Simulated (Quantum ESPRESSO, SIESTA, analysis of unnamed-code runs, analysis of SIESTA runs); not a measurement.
# Mg_Al in AlN (P6_3mc): how far do the levels depend on the basis, the k-points and the program? (SIESTA and Quantum ESPRESSO), part 3 of 4

We place the charge-transition levels of Mg_Al in AlN (P6_3mc) with atom-centred orbitals, then repeat the energies at other levels of method to see what holds. Model: a cell of 72 host atoms with 1 Al taken out and 1 Mg put in.

SIESTA and Quantum ESPRESSO ; SIESTA numerical-orbital DFT, PBEsol, DZP basis, PseudoDojo 0.4.1 potentials converted to PSML; charged supercells in a uniform background, point-charge correction with alignment at far sites.

So far. Step 2 (Band edges): The gap at this level is 4.15 eV. Step 3 (Relaxing each charge state): Against the host's sites the lattice moves most at charge 0 (0.17 Å); the smallest move among the states is 0.14 Å.

## Step 4: Corrections and levels

A charged cell interacts with its images and the background. The point-charge term, screened by the static dielectric constant, takes that out, and the potential far from the defect is aligned with the host's. Chemical potentials: Al (fcc), Mg (hcp) and N (N2 molecule), run alike.

By state, in eV; the first energy still holds the atoms taken out or put in:

| charge | moment (μB) | energy over the host, electrons at the valence top | point-charge term | potential shift at far sites | its spread | correction |
| --- | --- | --- | --- | --- | --- | --- |
| −1 | 0 | -1546.46 | 0.266 | 0.027 | 0.022 | 0.239 |
| 0 | 1 | -1546.45 | 0.000 | - | - | 0.000 |

Potentials at atomic sites for charge −1, some of the atoms; distances and the model charge refer to the site on which the defect was built:

| atom | distance from that site (Å) | potential less the host's (eV) | point-charge model (eV) |
| --- | --- | --- | --- |
| N35 | 2.016 | 0.561 | 0.315 |
| Al9 | 3.092 | 0.139 | 0.070 |
| Al2 | 3.128 | 0.127 | 0.051 |
| N72 | 3.661 | -0.009 | -0.009 |
| Al65 | 4.382 | -0.056 | -0.065 |
| N28 | 4.414 | -0.019 | -0.066 |
| N27 | 4.794 | 0.009 | -0.047 |
| Al61 | 5.379 | -0.093 | -0.087 |
| N56 | 5.731 | -0.072 | -0.086 |
| Al46 | 5.904 | -0.087 | -0.106 |
| Al22 | 7.367 | -0.128 | -0.133 |

Over the charge states the far sites scatter by a standard deviation of up to 0.02 eV about the model once its mean shift is taken off, which is the uncertainty of the alignment.

Limit set by the element alone; other compounds of these elements are not counted. Chemical potentials from the elements' reference states: Al 0.00 eV, N -3.35 eV, Mg 0.00 eV. Formation energy by charge state (Al-rich; gap 4.15 eV):

| charge | at valence top (eV) | at conduction bottom (eV) | correction included (eV) |
| --- | --- | --- | --- |
| 0 | 3.66 | 3.66 | 0.00 |
| −1 | 3.89 | -0.27 | 0.24 |

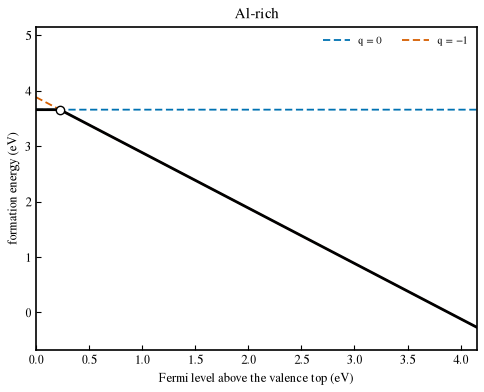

Formation energy against Fermi level; the thick line follows the lowest charge state and circles mark the transition levels.

Limit set by the element alone; other compounds of these elements are not counted. Chemical potentials from the elements' reference states: N 0.00 eV, Al -3.35 eV, Mg 0.00 eV. Formation energy by charge state (N-rich; gap 4.15 eV):

| charge | at valence top (eV) | at conduction bottom (eV) | correction included (eV) |
| --- | --- | --- | --- |
| 0 | 0.30 | 0.30 | 0.00 |
| −1 | 0.53 | -3.62 | 0.24 |

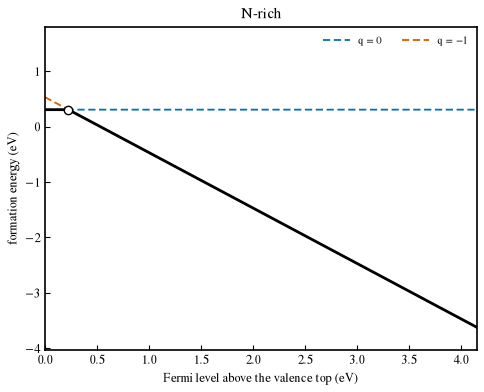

Formation energy against Fermi level; the thick line follows the lowest charge state and circles mark the transition levels.

So at this level: (0/−1) at 0.23 eV (-0.01 without the correction), in a gap of 4.15 eV. Before or after the correction (0/−1) lies near a band edge or past it: the carrier may then sit in a band, where the correction doesn't apply, so this need not be the level of a bound state.

## Step 5: SIESTA, PBEsol, DZP, 2×2×2

The k-points change from one point at (¼, ¼, ¼) to 2×2×2 shifted by half a step on the same structures. A defect state disperses through its periodic images, and a carrier in a host band fills it differently at other k-points; both move the energies of the states that hold these electrons.

Contents of defect.fdf:

```
SystemName                      MgAl35N36
SystemLabel                     defect
NumberOfSpecies                 3
NumberOfAtoms                   72
%block ChemicalSpeciesLabel
  1   13 Al
  2    7 N
  3   12 Mg
%endblock ChemicalSpeciesLabel
LatticeConstant                 1.0 Ang
%block LatticeVectors
     9.367059000    -0.000018000     0.000000000
    -4.683543000     8.112102000     0.000000000
     0.000000000     0.000000000    10.010830000
%endblock LatticeVectors
AtomicCoordinatesFormat         Fractional
%block AtomicCoordinatesAndAtomicSpecies
     0.221994581     0.111403554     0.249897661  1
     0.109328956     0.222875029     0.498976109  1
[... 8 atom lines left out ...]
     0.205332294     0.436802162     0.435872051  2
[... 21 atom lines left out ...]
     0.555686751     0.443725313     0.249811554  1
     0.443393922     0.555791209     0.498910480  3
     0.562034213     0.437494144     0.435773757  2
[... 4 atom lines left out ...]
     0.444108805     0.556021238     0.704572148  2
[... 2 atom lines left out ...]
     0.562400645     0.793567823     0.435624419  2
[... 28 atom lines left out ...]
     0.777634250     0.889184085     0.690550634  2
%endblock AtomicCoordinatesAndAtomicSpecies
%block kgrid.MonkhorstPack
    2   0   0  0.50
    0   2   0  0.50
    0   0   2  0.50
%endblock kgrid.MonkhorstPack
XC.Functional                   GGA
XC.Authors                      PBEsol
PAO.BasisSize                   DZP
PAO.EnergyShift                 0.005 Ry
Mesh.Cutoff                     300 Ry
NetCharge                       -1.0
OccupationFunction              FD
ElectronicTemperature           0.01 eV
MaxSCFIterations                150
SCF.MustConverge                true
SCF.Mixer.Method                Pulay
SCF.Mixer.Weight                0.2
SCF.Mixer.History               10
SCF.DM.Tolerance                1.0e-4
SCF.H.Tolerance                 1.0e-3 eV
WriteForces                     true
Charge.Mulliken                 end
SaveRho                         true
SaveElectrostaticPotential      true
Charge.Hirshfeld                end
Charge.Voronoi                  end
```

Run with:

```
> OMP_NUM_THREADS=1 siesta defect.fdf > defect.out
```

Output:

```text
Version         : 5.4.2

                           ***********************
                           *  WELCOME TO SIESTA  *
                           ***********************

[...]
reinit: Reading from file defect.fdf

reinit: -----------------------------------------------------------------------
reinit: System Name: MgAl35N36
reinit: -----------------------------------------------------------------------
reinit: System Label: defect
reinit: -----------------------------------------------------------------------

initatom: Reading input for the pseudopotentials and atomic orbitals ----------
Species number:   1 Atomic number:   13 Label: Al
Species number:   2 Atomic number:    7 Label: N
Species number:   3 Atomic number:   12 Label: Mg

[... pseudopotential checks and orbital generation ...]

prinput: Basis input

PAO.BasisType split

%block ChemicalSpeciesLabel
    1   13 Al                      # Species index, atomic number, species label
    2    7 N                       # Species index, atomic number, species label
    3   12 Mg                      # Species index, atomic number, species label
%endblock ChemicalSpeciesLabel

%block PAO.Basis                 # Define Basis set
# WARNING: This information might be incomplete!
Al                    2                    # Species label, number of l-shells
 n=3   0   2                         # n, l, Nzeta
   6.641      4.635
   1.000      1.000
 n=3   1   2 P   1                   # n, l, Nzeta, Polarization, NzetaPol
   8.738      6.223
[...]
N                     2                    # Species label, number of l-shells
 n=2   0   2                         # n, l, Nzeta
[...]
n=2   1   2 P   1                   # n, l, Nzeta, Polarization, NzetaPol
[...]
(Free)E + p*V (eV/cell)   -14043.2612
Target enthalpy (eV/cell)   -14045.2696
[...]
siesta: Final energy (eV):
siesta:  Band Struct. =   -4303.587523
siesta:       Kinetic =    8853.792915
siesta:       Hartree =    3463.425509
siesta:         Exch. =   -3898.255098
siesta:         Corr. =    -408.043309
siesta:   Exch.-corr. =   -4306.298407
siesta:  Ion-electron =  -15330.414711
siesta:       Ion-ion =   -6725.774865
siesta:         Total =  -14045.269559
siesta:         Fermi =      -6.286427
[...]
siesta: Atomic forces (eV/Ang):
siesta:      1    0.023357   -0.013835   -0.013985
siesta:      2   -0.012354    0.034827   -0.012818
siesta:      3    0.037782   -0.020584    0.038751
[...]
siesta:     71    0.041004   -0.014206    0.020439
siesta:     72   -0.039465    0.021718    0.014060
siesta: ----------------------------------------
siesta:    Tot    0.030122   -0.003459    0.068296
[...]
siesta: Stress tensor (static) (eV/Ang**3):
siesta:    -0.003686    0.001050    0.000000
siesta:     0.001050   -0.002496    0.000044
siesta:     0.000000    0.000044   -0.001739
[...]
siesta: Cell volume =        760.687471 Ang**3
[...]
siesta: Pressure (static):
siesta:                Solid            Molecule  Units
siesta:           0.00002876          0.00002128  Ry/Bohr**3
siesta:           0.00264022          0.00195415  eV/Ang**3
siesta:           4.23009863          3.13088871  kBar
[...]
mulliken: Qtot =      296.000

Mulliken Atomic Populations:
Atom #   charge [q] valence [e]  Species
     1     0.213657    2.786343  Al
     2     0.127770    2.872230  Al
     3    -0.227635    5.227635  N
     4    -0.215347    5.215347  N
     5     0.203403    2.796597  Al
[...]
7    -0.218957    5.218957  N
[...]
34     1.664588    8.335412  Mg
[...]
69     0.204100    2.795900  Al
    70     0.187603    2.812397  Al
    71    -0.218482    5.218482  N
    72    -0.218222    5.218222  N
 Total    -1.000000

[...]
Job completed
```

Hardware: 1 MPI rank of Arm Neoverse V1, shared host.

On the kept structures the largest force at this level is 0.18 eV/Å, so they are not at rest here, and a relaxation would lower the states by unlike amounts.

At charge 0 filled and empty levels, counted over both spins and all k-points, touch or overlap: the last carrier shares a level or a band, or the held moment keeps an electron of one spin above an empty level of the other.

By state, in eV; the first energy still holds the atoms taken out or put in:

| charge | moment (μB) | energy over the host, electrons at the valence top | point-charge term | potential shift at far sites | its spread | correction |
| --- | --- | --- | --- | --- | --- | --- |
| −1 | 0 | -1546.48 | 0.266 | 0.027 | 0.022 | 0.239 |
| 0 | 1 | -1546.49 | 0.000 | - | - | 0.000 |

Against the first level the gap goes from 4.15 to 4.15 eV, and the level that moves most, (0/−1), from 0.23 to 0.25 eV. Both gaps come from the dense mesh of the unit cell, so this step does not test the gap.

(Continued in part 4 of 4.)

[Logs are printed without paths, hosts, clocks, repeated set-up lines and the standing remarks that a program may print on its own settings, such as how far it seeks lower states.]

[Hosts, paths, dates, database ids (printed as entryN), source tags and the programs' standing remarks are cut or masked in the printed files.]

[For some hosts the program warned that the k-mesh of the response run may be too coarse for force constants and the static dielectric constant; such warnings are not shown here.]

[Charge tables in the logs are Mulliken or Hirshfeld populations, whose sizes and signs can differ; where basis functions stand at a vacancy, SIESTA counts their charge against the missing atom's valence.]

[In relaxation paths of CP2K, step 0 can be the structure after the first move, since the trajectory file begins there, and the last row can be the final structure solved once more.]

[This study's Quantum ESPRESSO runs used version 7.5.]
